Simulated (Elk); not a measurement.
# KI (Fm-3m): optical spectra by all-electron TDDFT kernels and BSE, part 2 of 2

Can a cheap TDDFT kernel stand in for the Bethe-Salpeter equation in KI (Fm-3m)?

Elk 11.2.3 (patched build); PBE with a scissors shift, linear response and BSE, all-electron APW+lo. Known limits of the many-body steps: not at the basis limit; bindings not settled in the k mesh.

So far. Step 8 (Adiabatic LDA kernel): ε(0) = 2.46, tallest peak 3.85 at 7.81 eV. Step 10 (BSE): ε(0) = 2.40, tallest peak 7.02 at 5.76 eV; lowest state 4.969 eV.

### Step 11. BSE, triplet (no exchange term)

Level of this step: Bethe-Salpeter equation on PBE with a scissors shift, all-electron APW+lo (Elk).

Contents of elk.in:

```
tasks
  185
  186
  187

xctype
  20

rgkmax
  8.5

gmaxvr
  18.0

lmaxapw
  10

lmaxo
  8

nxlo
  2

lorbcnd
  .true.

autolinengy
  .true.

tshift
  .false.

ngridk
  4 4 4

vkloff
  0.05 0.15 0.25

nempty
  10

swidth
  0.00551

scissor
  0.07013

gmaxrf
  2.5

wplot
  297 100 0
  0.0 0.5467

optcomp
  1 1
  2 2
  3 3

nvbse
  3

ncbse
  3

hxbse
  .false.

sppath
  './'

avec
  0.0000000000 6.6759772099 6.6759772099
  6.6759772099 0.0000000000 6.6759772099
  6.6759772099 6.6759772099 -0.0000000000

atoms
  2
  'K.in'
  1
  0.0000000000 0.0000000000 0.0000000000
  'I.in'
  1
  0.5000000000 0.5000000000 0.5000000000
```

On the command line:

```console
> OMP_NUM_THREADS=4 elk > log
```

Numbers of over 12 decimals in the logs are rounded to 6 here.

The program printed:

```text
┌─────────────────────────────────┐
│ Elk code version 11.2.3 started │
└─────────────────────────────────┘

Info(readinput): the functional depends on the density's gradient
 muffin-tin radial points multiplied by    2.00000
 (not where nrmtscf is given)

┌────────────────────┐
│ Current task : 185 │
└────────────────────┘

Info(writehmlbse): setting up BSE Hamiltonian matrix
Info(hmldbse): 1 of 64 k-points
Info(hmldbse): 2 of 64 k-points
[... further progress lines ...]

Info(writehmlbse): BSE Hamiltonian matrix written to HMLBSE.OUT

┌────────────────────┐
│ Current task : 186 │
└────────────────────┘
Info(writeevbse): diagonalising the BSE Hamiltonian matrix

Info(writeevbse):
 BSE eigenvectors and eigenvalues written to EVBSE.OUT
 BSE eigenvalues written to EIGVAL_BSE.OUT

┌────────────────────┐
│ Current task : 187 │
└────────────────────┘

Info(dielectric_bse):
 dielectric tensor written to EPSILON_BSE_ij.OUT
 for components
  i = 1, j = 1
  i = 2, j = 2
  i = 3, j = 3

┌──────────────────┐
│ Elk code stopped │
└──────────────────┘
```

Wall time 63 s (4 threads of Arm Neoverse V1, shared host); peak memory 0.23 GiB.

The lowest triplet lies at 4.908 eV; without spin-orbit coupling triplets are dark, so no spectrum is read.

### Step 12. BSE, no direct term

Edit elk.in of step 11 so:

```diff
@@ -65,3 +65,3 @@
 
-hxbse
+hdbse
   .false.
```

On the command line:

```console
> OMP_NUM_THREADS=4 elk > log
```

The program printed:

```text
┌─────────────────────────────────┐
│ Elk code version 11.2.3 started │
└─────────────────────────────────┘

Info(readinput): the functional depends on the density's gradient
 muffin-tin radial points multiplied by    2.00000
 (not where nrmtscf is given)

┌────────────────────┐
│ Current task : 185 │
└────────────────────┘

Info(writehmlbse): setting up BSE Hamiltonian matrix
Info(hmlxbse): 1 of 64 k-points
Info(hmlxbse): 2 of 64 k-points
[... further progress lines ...]

Info(writehmlbse): BSE Hamiltonian matrix written to HMLBSE.OUT

┌────────────────────┐
│ Current task : 186 │
└────────────────────┘
Info(writeevbse): diagonalising the BSE Hamiltonian matrix

Info(writeevbse):
 BSE eigenvectors and eigenvalues written to EVBSE.OUT
 BSE eigenvalues written to EIGVAL_BSE.OUT

┌────────────────────┐
│ Current task : 187 │
└────────────────────┘

Info(dielectric_bse):
 dielectric tensor written to EPSILON_BSE_ij.OUT
 for components
  i = 1, j = 1
  i = 2, j = 2
  i = 3, j = 3

┌──────────────────┐
│ Elk code stopped │
└──────────────────┘
```

Run time: 17 s. Hardware: 4 threads; peak memory 0.23 GiB; 79 s of CPU time.

ε(0) = 2.01, tallest peak 7.01 at 10.62 eV; lowest state 5.976 eV.

### Step 13. BSE, fewer transitions

Edit elk.in of step 12 so:

```diff
@@ -60,9 +60,6 @@
 nvbse
-  3
+  2
 
 ncbse
-  3
-
-hdbse
-  .false.
+  2
```

On the command line:

```console
> OMP_NUM_THREADS=4 elk > log
```

The program printed:

```text
┌─────────────────────────────────┐
│ Elk code version 11.2.3 started │
└─────────────────────────────────┘

Info(readinput): the functional depends on the density's gradient
 muffin-tin radial points multiplied by    2.00000
 (not where nrmtscf is given)

┌────────────────────┐
│ Current task : 185 │
└────────────────────┘

Info(writehmlbse): setting up BSE Hamiltonian matrix
Info(hmlxbse): 1 of 64 k-points
Info(hmlxbse): 2 of 64 k-points
[... further progress lines ...]

Info(writehmlbse): BSE Hamiltonian matrix written to HMLBSE.OUT

┌────────────────────┐
│ Current task : 186 │
└────────────────────┘
Info(writeevbse): diagonalising the BSE Hamiltonian matrix

Info(writeevbse):
 BSE eigenvectors and eigenvalues written to EVBSE.OUT
 BSE eigenvalues written to EIGVAL_BSE.OUT

┌────────────────────┐
│ Current task : 187 │
└────────────────────┘

Info(dielectric_bse):
 dielectric tensor written to EPSILON_BSE_ij.OUT
 for components
  i = 1, j = 1
  i = 2, j = 2
  i = 3, j = 3

┌──────────────────┐
│ Elk code stopped │
└──────────────────┘
```

The job ended after 51 s (4 threads; peak memory 0.22 GiB).

ε(0) = 1.97, tallest peak 8.12 at 5.81 eV; lowest state 5.024 eV.

### Step 14. BSE, beyond Tamm-Dancoff

Edit elk.in of step 13 so:

```diff
@@ -60,6 +60,9 @@
 nvbse
-  2
+  3
 
 ncbse
-  2
+  3
+
+bsefull
+  .true.
```

On the command line:

```console
> OMP_NUM_THREADS=4 elk > log
```

The program printed:

```text
┌─────────────────────────────────┐
│ Elk code version 11.2.3 started │
└─────────────────────────────────┘

Info(readinput): the functional depends on the density's gradient
 muffin-tin radial points multiplied by    2.00000
 (not where nrmtscf is given)

┌────────────────────┐
│ Current task : 185 │
└────────────────────┘

Info(writehmlbse): setting up BSE Hamiltonian matrix
Info(hmlxbse): 1 of 64 k-points
Info(hmlxbse): 2 of 64 k-points
[... further progress lines ...]

Info(writehmlbse): BSE Hamiltonian matrix written to HMLBSE.OUT

┌────────────────────┐
│ Current task : 186 │
└────────────────────┘
Info(writeevbse): diagonalising the BSE Hamiltonian matrix

Info(writeevbse):
 BSE eigenvectors and eigenvalues written to EVBSE.OUT
 BSE eigenvalues written to EIGVAL_BSE.OUT

┌────────────────────┐
│ Current task : 187 │
└────────────────────┘

Info(dielectric_bse):
 dielectric tensor written to EPSILON_BSE_ij.OUT
 for components
  i = 1, j = 1
  i = 2, j = 2
  i = 3, j = 3

┌──────────────────┐
│ Elk code stopped │
└──────────────────┘
```

The job ended after 2.1 min (4 threads; peak memory 0.25 GiB; 8.3 min of CPU time).

ε(0) = 2.40, tallest peak 7.10 at 5.76 eV; lowest state 4.969 eV.

### Step 15. BSE, no conduction bands

Edit elk.in of step 14 so:

```diff
@@ -63,6 +63,3 @@
 ncbse
-  3
-
-bsefull
-  .true.
+  0
```

On the command line:

```console
> OMP_NUM_THREADS=4 elk > log
```

The program printed:

```text
┌─────────────────────────────────┐
│ Elk code version 11.2.3 started │
└─────────────────────────────────┘

Info(readinput): the functional depends on the density's gradient
 muffin-tin radial points multiplied by    2.00000
 (not where nrmtscf is given)

┌────────────────────┐
│ Current task : 185 │
└────────────────────┘

Error(genidxbse): invalid number of valence or conduction transition states : 3 0
```

Wall time 0.79 s (4 threads); peak memory 0.17 GiB.

The run stopped with an error after 0.79 s.

The program's words: Error(genidxbse): invalid number of valence or conduction transition states : 3 0

The fault put into this input: no conduction bands.

### Step 16. The spectra together

All on the shifted 4×4×4 mesh, broadened by 0.15 eV. Times are wall times on 4 threads of Arm Neoverse V1, shared host, good to a factor of about two. BSE times leave out the screening step.

| level | ε(0) | tallest peak (eV) | height | lowest state (eV) | binding (eV) | time |
| --- | --- | --- | --- | --- | --- | --- |
| independent particles | 2.76 | 9.62 | 5.68 | - | - | 2.5 s |
| RPA with local fields | 2.37 | 8.11 | 3.60 | - | - | 9.1 s |
| bootstrap kernel | 2.76 | 7.01 | 6.35 | - | - | 9.1 s |
| adiabatic LDA kernel | 2.46 | 7.81 | 3.85 | - | - | 12 s |
| BSE | 2.40 | 5.76 | 7.02 | 4.969 | 1.001 | 76 s |
| BSE, triplet (no exchange term) | - | - | - | 4.908 | 1.062 | 63 s |
| BSE, no direct term | 2.01 | 10.62 | 7.01 | 5.976 | -0.006 | 17 s |
| BSE, fewer transitions | 1.97 | 5.81 | 8.12 | 5.024 | 0.946 | 51 s |
| BSE, beyond Tamm-Dancoff | 2.40 | 5.76 | 7.10 | 4.969 | 1.001 | 2.1 min |

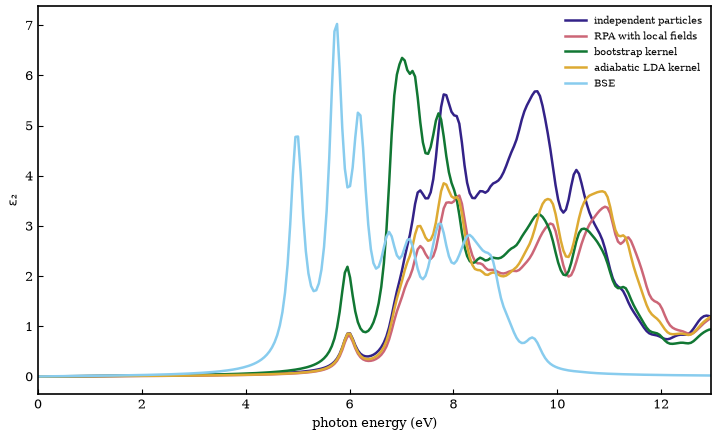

ε₂ at each level.

### Step 17. Results

```json
{"PBE gap": "3.97 eV", "TB09 gap": "5.88 eV (loop not fully converged; the shift rests on it)", "lowest exciton, BSE": "4.97 eV (not settled in the k mesh)", "kernel nearest to BSE": "bootstrap kernel"}
```

What this shows: Judged by the weight under ε₂ up to 1 eV above the direct gap, bootstrap kernel comes nearest to BSE (39 % of it); the others hold 14 % (independent particles), 13 % (adiabatic LDA kernel) and 11 % (RPA with local fields). BSE puts the lowest exciton at 4.97 eV, 1.00 eV under the least direct gap on this mesh; one mesh cell's Coulomb term is 0.97 eV, so the binding is not shown settled. Local fields lower ε(0) from 2.76 to 2.37. BSE gives 2.40 from its narrow window of bands, against 2.01 without the direct term. No kernel puts its tallest peak under the direct gap; smaller peaks under it are not judged by this test. The variant «triplet (no exchange term)» moves the lowest state by −0.061 eV. The variant «no direct term» moves the lowest state by +1.007 eV. The variant «fewer transitions» moves the lowest state by +0.055 eV. The variant «beyond Tamm-Dancoff» moves the lowest state by under 1 meV. The mesh is coarse, so peak shapes are jagged and only trends between levels carry over. The shifted mesh breaks the symmetry, so axes that should agree can differ.

[Paths, hosts, dates, memory and timing lines, banners, echoed tables and standing remarks are left out of the program output.]

[Logs are printed without paths, hosts, clocks, repeated set-up lines and the standing remarks that a program may print on its own settings, such as how far it seeks lower states.]

[Runs of the session that timed out or met a known fault of the program may be left out.]

[Hosts, paths, dates, database ids (printed as entryN), source tags and the programs' standing remarks are cut or masked in the printed files.]
